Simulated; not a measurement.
# Run report: Au4Si, single-point calculation

Au4Si, computed with RKS B3LYP/def2-SVP.

The geometry comes from this level: r2SCAN-D4/def2-SVP.

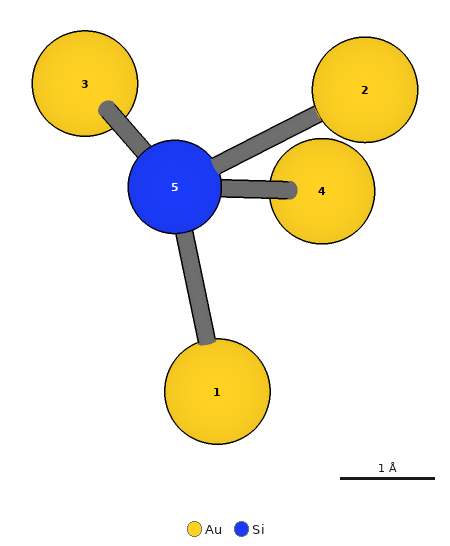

**Figure 1.** The input geometry (ball-and-stick view, seen at an oblique angle; atoms are numbered from 1 in the order of the input). Sticks mark near contacts.

The input
```yaml
crystal:
  periodic: [false, false, false]
  atoms:
    - {symbol: Au, position_ang: [-1.530687, -0.795574, 1.348862]}
    - {symbol: Au, position_ang: [2.106658, -0.465123, 0.376393]}
    - {symbol: Au, position_ang: [-0.509617, 1.652775, -1.343344]}
    - {symbol: Au, position_ang: [-0.190335, -1.123439, -1.093984]}
    - {symbol: Si, position_ang: [0.123981, 0.731370, 0.712073]}
basis:
  gaussian: {orbitals: def2-SVP}
hamiltonian: {xc: {name: B3LYP}}
```

Run on 4 threads of Intel Xeon @ 2.50GHz, 11 GiB of memory available, shared host.

Command:
```bash
dft run in.yaml --threads 4 --pin off --events-out ev --progress --plain --max-ram 8704MiB
```

What the program printed
```
Functional definition: B3LYP
  name "B3LYP"
  cite "Stephens, Devlin, Chabalowski & Frisch, J. Phys. Chem. 98, 11623 (1994) doi:10.1021/j100096a001"
  cite "Becke, Phys. Rev. A 38, 3098 (1988) doi:10.1103/PhysRevA.38.3098"
  cite "Lee, Yang & Parr, Phys. Rev. B 37, 785 (1988) doi:10.1103/PhysRevB.37.785"
  cite "Vosko, Wilk & Nusair, Can. J. Phys. 58, 1200 (1980) doi:10.1139/p80-159"
  parameter a0 = 0.2
  parameter ax = 0.72
  parameter ac = 0.81
  exchange = (1 - a0 - ax)*slater_x + ax*b88_x + a0*exact_x
  correlation = (1 - ac)*vwn_rpa_c + ac*lyp_c
1470 factors; integrals over basis functions are off by at most 3.4e-4 eV
mean field evaluation 1: about -22654.6449 eV, gradient 3.7e1 eV
mean field evaluation 2: about -22648.7949 eV, gradient 6.8e1 eV
mean field evaluation 4: about -22657.4712 eV, gradient 2.0e0 eV
mean field evaluation 8: about -22657.6202 eV, gradient 3.7e-1 eV
mean field evaluation 16: about -22657.6206 eV, gradient 6.7e-5 eV
mean field -22657.62055735 eV, -832.6521975957 hartree, gradient 7.8e-5 eV, S^2 0.000000; 0 other end points of the search recorded, 0 dependent functions left out
reference -22657.62079883 eV, -832.6522064701 hartree; 45, 45 occupied and 101, 101 virtual orbitals, 1470 factors
Total energy: -22657.62079883 eV, -832.6522064701 hartree
```

Results in brief

| quantity | value |
| --- | --- |
| outcome | converged |
| total energy | −22657.6208 eV |
| SCF solution under orbital rotations | stable |
| wall time | 4.1 s (CPU time 15 s) |
| peak memory | 0.49 GiB |
